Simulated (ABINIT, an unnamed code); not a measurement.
**MgO (P6_3mc): one start, several treatments of the self-energy**

Aim: compare treatments of exchange, screening and correlation for the gap of MgO (P6_3mc).

Calculated with ABINIT 10.8.3; PBEsol and many-body steps on it, plane waves.

## (1) Starting point

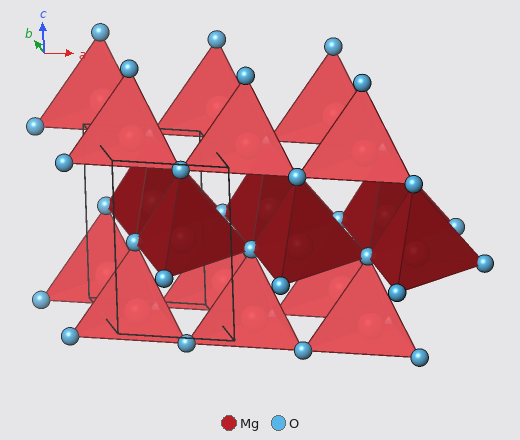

The cell as given, slightly off an axis (magnesium red, oxygen blue). 3×2×1 cells are drawn. Some periodic images of atoms are drawn too.

The cell and positions are those that the Materials Project relaxed with its own functionals (PBE, PBE+U or r2SCAN), kept fixed. This is not the form that MgO usually takes at ambient conditions.

## (2) Empty states on the mesh, 3×3×2 mesh, 164 bands

This step: ABINIT 10.8.3; DFT, PBEsol, plane waves, norm-conserving pseudopotentials.

The sums over transitions need many empty states on a uniform mesh; this step solves for them.

run.abi

```
acell 3*1.0 Angstrom
rprim 
  3.307786986490 0.000000000027 0.000000000000
  -1.653893493269 2.864627560595 0.000000000000
  0.000000000000 0.000000000000 4.982881670000
ntypat 2
znucl 12 8
natom 4
typat 1 1 2 2
xred 
  0.333333333333 0.666666666667 0.002159740000
  0.666666666667 0.333333333333 0.502159740000
  0.333333333333 0.666666666667 0.402440260000
  0.666666666667 0.333333333333 0.902440260000
pp_dirpath "pseudos"
pseudos "Mg.upf, O.upf"
ecut 38
ngkpt 3 3 2
nshiftk 1
shiftk 0 0 0
kptopt 1
chksymbreak 0
irdden 1
istwfk *1
nband 164
prtvol 0
optdriver 6
gwr_task "HDIAGO"
paral_kgb 0
occopt 1
indata_prefix "in"
outdata_prefix "out"
tmpdata_prefix "tmp"
```

The run is started by

```bash
> OMP_NUM_THREADS=1 mpirun -n 4 abinit run.abi > log
```

What it wrote:

```text
.Version 10.8.3 of ABINIT. v10.8.2 released Aug 2026.

 Symmetries : space group P6_3 m c (#186); Bravais hP (primitive hexag.)
[... echo of the input left out ...]
== DATASET  1 ==================================================================
-   mpi_nproc: 4, omp_nthreads: 1 (-1 if OMP is not activated)

--- !DatasetInfo
iteration_state: {dtset: 1, }
dimensions: {natom: 4, nkpt: 6, mband: 164, nsppol: 1, nspinor: 1, nspden: 1, mpw: 3588, }
cutoff_energies: {ecut:  38.0, pawecutdg:  -1.0, }
[...]
Direct band gap semiconductor
 Fundamental gap:     3.365 (eV)
   VBM:     2.259 (eV) at k: [ 0.0000E+00,  0.0000E+00,  0.0000E+00]
   CBM:     5.624 (eV) at k: [ 0.0000E+00,  0.0000E+00,  0.0000E+00]
 Direct gap:         3.365 (eV) at k: [ 0.0000E+00,  0.0000E+00,  0.0000E+00]

== END DATASET(S) ==============================================================
================================================================================

 -outvars: echo values of variables after computation  --------
           etotal      0.0000000000E+00
            nband         164
             nkpt           6
          spgroup         186
 [... the other variables as echoed above ...]

 Calculation completed.
```

It took 62 s on 4 MPI ranks of Arm Neoverse V1, shared host; peak memory 3 GiB; 4.1 min of CPU time.

This step gave:

* gap: 3.365 eV
* k of the valence top: 0, 0, 0
* k of the conduction bottom: 0, 0, 0
* least direct gap: 3.365 eV
* k points computed: 6
* lowest point of the top converged band, above the valence top: 109.8746 eV

On this mesh the gap is 3.365 eV.

The density comes from a self-consistent run that is not shown.

## (3) Screening, 3×3×2 mesh, 73 bands, screening to 141.5 eV

The RPA dielectric matrix is built and inverted for each q.

This step: RPA screening on PBEsol, plane waves, norm-conserving pseudopotentials.

run.abi, as its differences from that of step 2:

```diff
@@ -22,10 +22,11 @@
 chksymbreak 0
-irdden 1
 istwfk *1
-nband 164
-prtvol 0
-optdriver 6
-gwr_task "HDIAGO"
-paral_kgb 0
 occopt 1
+irdwfk 1
+optdriver 3
+nband 73
+ecuteps 5.2
+inclvkb 2
+awtr 1
+symchi 1
 indata_prefix "in"
```

What it wrote:

```text
.Version 10.8.3 of ABINIT. v10.8.2 released Aug 2026.

 Symmetries : space group P6_3 m c (#186); Bravais hP (primitive hexag.)
[... echo of the input left out ...]
== DATASET  1 ==================================================================
-   mpi_nproc: 4, omp_nthreads: 1 (-1 if OMP is not activated)

--- !DatasetInfo
iteration_state: {dtset: 1, }
dimensions: {natom: 4, nkpt: 6, mband: 73, nsppol: 1, nspinor: 1, nspden: 1, mpw: 3588, }
cutoff_energies: {ecut:  38.0, pawecutdg:  -1.0, }
electrons: {nelect:   3.20000000E+01, charge:   0.00000000E+00, occopt:   1.00000000E+00, tsmear:   1.00000000E-02, }

 SCREENING: Calculation of the susceptibility and dielectric matrices

 Based on a program developped by R.W. Godby, V. Olevano, G. Onida, and L. Reining.
 Incorporated in ABINIT by V. Olevano, G.-M. Rignanese, and M. Torrent.
.Using double precision arithmetic ; gwpc =  8

[... cell and pseudopotentials left out ...]
--------------------------------------------------------------------------------

 ==== K-mesh for the wavefunctions ====
 Number of points in the irreducible wedge :     6
[... list of points left out ...]
 Together with 12 symmetry operations and time-reversal symmetry
 yields    18 points in the full Brillouin Zone.

 ==== Q-mesh for the screening function ====
 Number of points in the irreducible wedge :     6
[... list of points left out ...]
 Together with 12 symmetry operations and time-reversal symmetry
 yields    18 points in the full Brillouin Zone.

 setmesh: FFT mesh size selected  =    24x   24x   36
          total number of points  =        20736

 vcoul_init : cutoff-mode = AUXILIARY_FUNCTION
 q-points for optical limit:   1
     1)      0.000010    0.000020    0.000030

- screening: taking advantage of time-reversal symmetry
- Maximum band index for partially occupied states nbvw = 16
- Remaining bands to be divided among processors   nbcw = 57
- Number of bands treated by each node ~14

 Number of electrons calculated from density =   32.0000; Expected =   32.0000
 average of density, n =  0.100431
 r_s =    1.3346
 omega_plasma =   30.5696 [eV]

 calculating chi0 at frequencies [eV] :
  1    0.000000E+00    0.000000E+00
  2    0.000000E+00    3.056956E+01

--------------------------------------------------------------------------------
  q-point number  1        q = ( 0.000000, 0.000000, 0.000000) [r.l.u.]
--------------------------------------------------------------------------------
[... chi0 elements left out ...]
 For q-point:  0.000010 0.000020 0.000030
  dielectric constant =   3.1514
  dielectric constant without local fields =   3.3918

  Average fulfillment of the sum rule on Im[epsilon] for q-point    1 :     42.34  [%]
[... wings left out ...]
  q-point number  2        q = ( 0.333333, 0.000000, 0.000000) [r.l.u.]
--------------------------------------------------------------------------------
[... chi0 elements left out ...]
  Average fulfillment of the sum rule on Im[epsilon] for q-point    2 :     48.32  [%]

 [... 4 further q-points ...]
```

Run time: 9 s. Hardware: 4 MPI ranks; peak memory 0.54 GiB; 36 s of CPU time.

Numbers from this step:

```yaml
eps_infinity_with_local_fields_on_this_mesh_along_the_program_s_q_direction: 3.151
the_same_without_local_fields: 3.392
plasma_frequency: 30.57 eV
plane_waves_in_the_screening_matrix: 183
```

Local fields lower ε∞ by 7 %. On a Γ-centred mesh this coarse the value itself is usually too large, while a short band sum pulls it down.

## (4) G0W0, Godby-Needs plasmon pole

The self-energy is evaluated for the states that the input lists, and the levels follow from it, in one-shot runs by the linearised quasiparticle equation.

This step: G0W0 on PBEsol, plane waves, norm-conserving pseudopotentials.

run.abi, as its differences from that of step 3:

```diff
@@ -25,8 +25,15 @@
 irdwfk 1
-optdriver 3
+optdriver 4
 nband 73
+gwcalctyp 0
+ecutsigx 38
+symsigma 1
+nkptgw 1
+kptgw 
+  0.0000000000 0.0000000000 0.0000000000
+bdgw 
+  14 18
 ecuteps 5.2
-inclvkb 2
-awtr 1
-symchi 1
+irdscr 1
+ppmodel 1
 indata_prefix "in"
```

What it wrote:

```text
.Version 10.8.3 of ABINIT. v10.8.2 released Aug 2026.

 Symmetries : space group P6_3 m c (#186); Bravais hP (primitive hexag.)
[... echo of the input left out ...]
== DATASET  1 ==================================================================
-   mpi_nproc: 4, omp_nthreads: 1 (-1 if OMP is not activated)

--- !DatasetInfo
iteration_state: {dtset: 1, }
dimensions: {natom: 4, nkpt: 6, mband: 73, nsppol: 1, nspinor: 1, nspden: 1, mpw: 3588, }
cutoff_energies: {ecut:  38.0, pawecutdg:  -1.0, }
electrons: {nelect:   3.20000000E+01, charge:   0.00000000E+00, occopt:   1.00000000E+00, tsmear:   1.00000000E-02, }

 SIGMA: Calculation of the GW corrections

 Based on a program developped by R.W. Godby, V. Olevano, G. Onida, and L. Reining.
 Incorporated in ABINIT by V. Olevano, G.-M. Rignanese, and M. Torrent.
.Using double precision arithmetic ; gwpc =  8

[... cell and pseudopotentials left out ...]
--------------------------------------------------------------------------------

 ==== K-mesh for the wavefunctions ====
 Number of points in the irreducible wedge :     6
[... list of points left out ...]
 Together with 12 symmetry operations and time-reversal symmetry
 yields    18 points in the full Brillouin Zone.

 ==== Q-mesh for screening function ====
 Number of points in the irreducible wedge :     6
[... list of points left out ...]
 Together with 12 symmetry operations and time-reversal symmetry
 yields    18 points in the full Brillouin Zone.

 vcoul_init : cutoff-mode = AUXILIARY_FUNCTION
 q-points for optical limit:   1
     1)      0.000010    0.000020    0.000030
 setmesh: FFT mesh size selected  =    32x   32x   54
          total number of points  =        55296

 Number of electrons calculated from density =   32.0000; Expected =   32.0000
 average of density, n =  0.100431
 r_s =    1.3346
 omega_plasma =   30.5696 [eV]

 === KS Band Gaps ===
  >>>> For spin  1
   Minimum direct gap =   3.3649 [eV], located at k-point      :   0.0000  0.0000  0.0000
   Fundamental gap    =   3.3649 [eV], Top of valence bands at :   0.0000  0.0000  0.0000
                                       Bottom of conduction at :   0.0000  0.0000  0.0000
 SIGMA fundamental parameters:
 PLASMON POLE MODEL  1
 number of plane-waves for SigmaX                 3549
 number of plane-waves for SigmaC and W            183
 number of plane-waves for wavefunctions          3549
 number of bands                                    73
 number of independent spin polarizations            1
 number of spinorial components                      1
 number of k-points in IBZ                           6
 number of q-points in IBZ                           6
 number of symmetry operations                      12
 number of k-points in BZ                           18
 number of q-points in BZ                           18
 number of frequencies for dSigma/dE                 9
 frequency step for dSigma/dE [eV]                0.25
 number of omega for Sigma on real axis              0
 max omega for Sigma on real axis  [eV]           0.00
 zcut for avoiding poles [eV]                     0.10

 EPSILON^-1 parameters (SCR file):
 dimension of the eps^-1 matrix on file            183
 dimension of the eps^-1 matrix used               183
 number of plane-waves for wavefunctions          3549
 number of bands                                    73
 number of q-points in IBZ                           6
 number of frequencies                               2
 number of real frequencies                          1
 number of imag frequencies                          1

 matrix elements of self-energy operator (all in [eV])

 Perturbative Calculation

--- !SelfEnergy_ee
iteration_state: {dtset: 1, }
kpoint     : [   0.000,    0.000,    0.000, ]
spin       : 1
KS_gap     :    3.365
QP_gap     :    5.313
Delta_QP_KS:    1.948
data: !SigmaeeData |
     Band     E0 <VxcDFT>   SigX SigC(E0)      Z dSigC/dE  Sig(E)    E-E0       E
       14   1.814 -19.089 -24.713   4.406   0.789  -0.267 -20.050  -0.961   0.853
       15   1.814 -19.089 -24.713   4.406   0.789  -0.267 -20.050  -0.961   0.853
       16   2.259 -19.448 -24.889   4.360   0.791  -0.265 -20.303  -0.855   1.404
       17   5.624 -10.879  -6.575  -3.021   0.852  -0.173  -9.785   1.094   6.717
       18  10.677 -10.754  -5.463  -3.591   0.854  -0.171  -9.302   1.451  12.129

== END DATASET(S) ==============================================================
================================================================================

 -outvars: echo values of variables after computation  --------
           etotal      0.0000000000E+00
            nband          73
             nkpt           6
          spgroup         186
 [... the other variables as echoed above ...]

 Calculation completed.
```

Wall time 3.3 s (4 MPI ranks); peak memory 0.47 GiB; 13 s of CPU time.

This step gave:

- G0W0 gap on the points computed: 5.313 eV
- starting gap on the mesh: 3.365 eV
- k of the valence top: 0, 0, 0
- k of the conduction bottom: 0, 0, 0
- Z at the valence top: 0.791
- Z at the conduction bottom: 0.852
- least direct G0W0 gap on the computed points: 5.313 eV

The gap on the mesh goes from 3.36 eV to 5.31 eV, a correction of +1.95 eV.

## (5) G0W0, Hybertsen-Louie plasmon pole

run.abi, as its differences from that of step 4:

```diff
@@ -37,3 +37,3 @@
 irdscr 1
-ppmodel 1
+ppmodel 2
 indata_prefix "in"
```

What it wrote:

```text
.Version 10.8.3 of ABINIT. v10.8.2 released Aug 2026.

 Symmetries : space group P6_3 m c (#186); Bravais hP (primitive hexag.)
[... echo of the input left out ...]
== DATASET  1 ==================================================================
-   mpi_nproc: 4, omp_nthreads: 1 (-1 if OMP is not activated)

--- !DatasetInfo
iteration_state: {dtset: 1, }
dimensions: {natom: 4, nkpt: 6, mband: 73, nsppol: 1, nspinor: 1, nspden: 1, mpw: 3588, }
cutoff_energies: {ecut:  38.0, pawecutdg:  -1.0, }
electrons: {nelect:   3.20000000E+01, charge:   0.00000000E+00, occopt:   1.00000000E+00, tsmear:   1.00000000E-02, }

 SIGMA: Calculation of the GW corrections

 Based on a program developped by R.W. Godby, V. Olevano, G. Onida, and L. Reining.
 Incorporated in ABINIT by V. Olevano, G.-M. Rignanese, and M. Torrent.
.Using double precision arithmetic ; gwpc =  8

[... cell and pseudopotentials left out ...]
--------------------------------------------------------------------------------

 ==== K-mesh for the wavefunctions ====
 Number of points in the irreducible wedge :     6
[... list of points left out ...]
 Together with 12 symmetry operations and time-reversal symmetry
 yields    18 points in the full Brillouin Zone.

 ==== Q-mesh for screening function ====
 Number of points in the irreducible wedge :     6
[... list of points left out ...]
 Together with 12 symmetry operations and time-reversal symmetry
 yields    18 points in the full Brillouin Zone.

 vcoul_init : cutoff-mode = AUXILIARY_FUNCTION
 q-points for optical limit:   1
     1)      0.000010    0.000020    0.000030
 setmesh: FFT mesh size selected  =    32x   32x   54
          total number of points  =        55296

 Number of electrons calculated from density =   32.0000; Expected =   32.0000
[...]
number of q-points in IBZ                           6
 number of symmetry operations                      12
 number of k-points in BZ                           18
 number of q-points in BZ                           18
 number of frequencies for dSigma/dE                 9
 frequency step for dSigma/dE [eV]                0.25
 number of omega for Sigma on real axis              0
 max omega for Sigma on real axis  [eV]           0.00
 zcut for avoiding poles [eV]                     0.10

 EPSILON^-1 parameters (SCR file):
 dimension of the eps^-1 matrix on file            183
 dimension of the eps^-1 matrix used               183
 number of plane-waves for wavefunctions          3549
 number of bands                                    73
 number of q-points in IBZ                           6
 number of frequencies                               2
 number of real frequencies                          1
 number of imag frequencies                          1

 matrix elements of self-energy operator (all in [eV])

 Perturbative Calculation

--- !SelfEnergy_ee
iteration_state: {dtset: 1, }
kpoint     : [   0.000,    0.000,    0.000, ]
spin       : 1
KS_gap     :    3.365
QP_gap     :    5.699
Delta_QP_KS:    2.334
data: !SigmaeeData |
     Band     E0 <VxcDFT>   SigX SigC(E0)      Z dSigC/dE  Sig(E)    E-E0       E
       14   1.814 -19.089 -24.713   3.635   0.889  -0.125 -20.858  -1.768   0.046
       15   1.814 -19.089 -24.713   3.635   0.889  -0.125 -20.858  -1.768   0.046
       16   2.259 -19.448 -24.889   3.633   0.889  -0.124 -21.056  -1.608   0.651
       17   5.624 -10.879  -6.575  -3.502   0.905  -0.105 -10.153   0.726   6.349
       18  10.677 -10.754  -5.463  -4.172   0.903  -0.107  -9.744   1.010  11.687

== END DATASET(S) ==============================================================
================================================================================

 -outvars: echo values of variables after computation  --------
           etotal      0.0000000000E+00
            nband          73
             nkpt           6
          spgroup         186
 [... the other variables as echoed above ...]

 Calculation completed.
```

It took 3.2 s on 4 MPI ranks; peak memory 0.47 GiB.

Numbers from this step:

```yaml
g0w0_gap_on_the_points_computed: 5.698 eV
starting_gap_on_the_mesh: 3.365 eV
k_of_the_valence_top: 0, 0, 0
k_of_the_conduction_bottom: 0, 0, 0
z_at_the_valence_top: 0.889
z_at_the_conduction_bottom: 0.905
least_direct_g0w0_gap_on_the_computed_points: 5.698 eV
```

Against G0W0 in ABINIT (3×3×2 mesh, 73 bands, screening to 141.5 eV, Godby-Needs plasmon pole), the gap moves by +0.385 eV.

## (6) G0W0, von der Linden-Horsch plasmon pole

run.abi, as its differences from that of step 5:

```diff
@@ -37,3 +37,3 @@
 irdscr 1
-ppmodel 2
+ppmodel 3
 indata_prefix "in"
```

What it wrote:

```text
.Version 10.8.3 of ABINIT. v10.8.2 released Aug 2026.

 Symmetries : space group P6_3 m c (#186); Bravais hP (primitive hexag.)
[... echo of the input left out ...]
== DATASET  1 ==================================================================
-   mpi_nproc: 4, omp_nthreads: 1 (-1 if OMP is not activated)

--- !DatasetInfo
iteration_state: {dtset: 1, }
dimensions: {natom: 4, nkpt: 6, mband: 73, nsppol: 1, nspinor: 1, nspden: 1, mpw: 3588, }
cutoff_energies: {ecut:  38.0, pawecutdg:  -1.0, }
[...]
16   2.259 -19.448 -24.889   4.166   0.869  -0.151 -20.556  -1.108   1.151
       17   5.624 -10.879  -6.575  -3.312   0.908  -0.102  -9.978   0.900   6.524
       18  10.677 -10.754  -5.463  -3.832   0.910  -0.098  -9.425   1.328  12.006

== END DATASET(S) ==============================================================
================================================================================

 -outvars: echo values of variables after computation  --------
           etotal      0.0000000000E+00
            nband          73
             nkpt           6
          spgroup         186
 [... the other variables as echoed above ...]

 Calculation completed.
```

The job ended after 2.8 s (4 MPI ranks; peak memory 0.13 GiB).

This step gave:

* G0W0 gap on the points computed: 5.373 eV
* starting gap on the mesh: 3.365 eV
* k of the valence top: 0, 0, 0
* k of the conduction bottom: 0, 0, 0
* least direct G0W0 gap on the computed points: 5.373 eV

Against G0W0 in ABINIT (3×3×2 mesh, 73 bands, screening to 141.5 eV, Godby-Needs plasmon pole), the gap moves by +0.060 eV.

## (7) One-shot COHSEX

This step: one-shot COHSEX on PBEsol, plane waves, norm-conserving pseudopotentials.

run.abi, as its differences from that of step 6:

```diff
@@ -27,3 +27,3 @@
 nband 73
-gwcalctyp 0
+gwcalctyp 7
 ecutsigx 38
@@ -37,3 +37,2 @@
 irdscr 1
-ppmodel 3
 indata_prefix "in"
```

What it wrote:

```text
.Version 10.8.3 of ABINIT. v10.8.2 released Aug 2026.

 Symmetries : space group P6_3 m c (#186); Bravais hP (primitive hexag.)
[... echo of the input left out ...]
== DATASET  1 ==================================================================
-   mpi_nproc: 4, omp_nthreads: 1 (-1 if OMP is not activated)

--- !DatasetInfo
iteration_state: {dtset: 1, }
dimensions: {natom: 4, nkpt: 6, mband: 73, nsppol: 1, nspinor: 1, nspden: 1, mpw: 3588, }
cutoff_energies: {ecut:  38.0, pawecutdg:  -1.0, }
[...]
16   2.259 -19.448 -24.889   2.050   1.000   0.000 -22.839  -3.391  -1.132
       17   5.624 -10.879  -6.575  -4.060   1.000   0.000 -10.635   0.243   5.867
       18  10.677 -10.754  -5.463  -4.664   1.000   0.000 -10.126   0.627  11.305

== END DATASET(S) ==============================================================
================================================================================

 -outvars: echo values of variables after computation  --------
           etotal      0.0000000000E+00
            nband          73
             nkpt           6
          spgroup         186
 [... the other variables as echoed above ...]

 Calculation completed.
```

Run time: 2.3 s. Hardware: 4 MPI ranks; peak memory 0.12 GiB; 8.8 s of CPU time.

Numbers from this step:

```yaml
quasiparticle_gap_on_the_points_computed: 6.999 eV
starting_gap_on_the_mesh: 3.365 eV
k_of_the_valence_top: 0, 0, 0
k_of_the_conduction_bottom: 0, 0, 0
least_direct_quasiparticle_gap_on_the_computed_points: 6.999 eV
```

Against G0W0 in ABINIT (3×3×2 mesh, 73 bands, screening to 141.5 eV, Godby-Needs plasmon pole), the gap moves by +1.686 eV.

(Continued in part 2 of 2.)

[Paths, hosts, dates, memory and timing lines, banners, echoed tables and standing remarks are left out of the program output.]

[Logs are printed without paths, hosts, clocks, repeated set-up lines and the standing remarks that a program may print on its own settings, such as how far it seeks lower states.]

[Runs of the session that timed out or met a known fault of the program may be left out.]

[Hosts, paths, dates, database ids (printed as entryN), source tags and the programs' standing remarks are cut or masked in the printed files.]

[G0W0 gaps are taken among the corrected bands and points alone; a level outside them can change the order at an edge.]

[Where the unnamed code stands beside ABINIT at settings called matched, ABINIT's density can come from a denser mesh and the files from another edition; pairs whose starting gaps differed by over 0.03 eV were left out, so agreement reads better than it is.]
